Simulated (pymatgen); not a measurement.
# X-ray and neutron powder patterns of Ba₄P₂O

Ba₄P₂O (space group Cmce, No. 64); a = 7.227 Å, b = 16.617 Å and c = 7.590 Å (computed by DFT). The two patterns below are simulations from the same structure, for Cu Kα radiation (1.5418 Å) and neutrons of 2.41 Å (without magnetic scattering). The axis d doesn’t depend on the wavelength, so lines of the same planes stand at the same place.

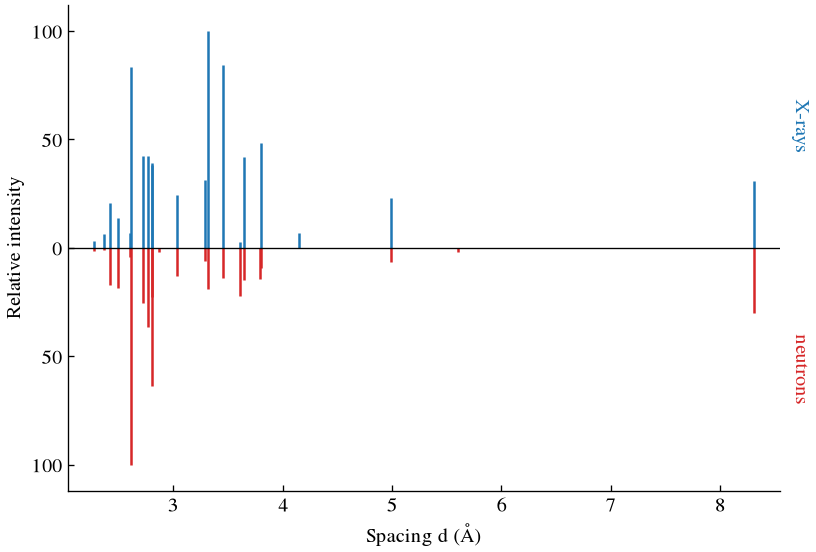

In the range that both cover, (220) (d = 3.314 Å) is the strongest line with X-rays and (202) (d = 2.617 Å) with neutrons. (151) goes from 38 % with X-rays to 64 % with neutrons. (220) goes from 100 % with X-rays to 19 % with neutrons. X-rays scatter from electrons, so Ba with 56 of them outweighs O with 8, and the atoms' scattering falls off towards small d. Neutrons scatter from nuclei, without such a fall-off, and with scattering lengths that have nothing to do with the number of electrons: 5.1 fm for Ba, 5.1 fm for P and 5.8 fm for O. The X-ray pattern was computed with B factors of 1.0 to 1.7 Å², the neutron pattern with B factors of 0.3 to 0.6 Å². Both patterns are scaled to their strongest line in the range shown; lines under about 2 % are missing. Whether Ba₄P₂O takes this structure at room conditions isn't tested here.

Run times and hardware (pymatgen, Ba4P2O), all on 1 thread of Arm Neoverse V2, shared host:

| run | wall time |
| --- | --- |
| X-ray powder pattern | 1.3 s |
| neutron powder pattern | 1.5 s |
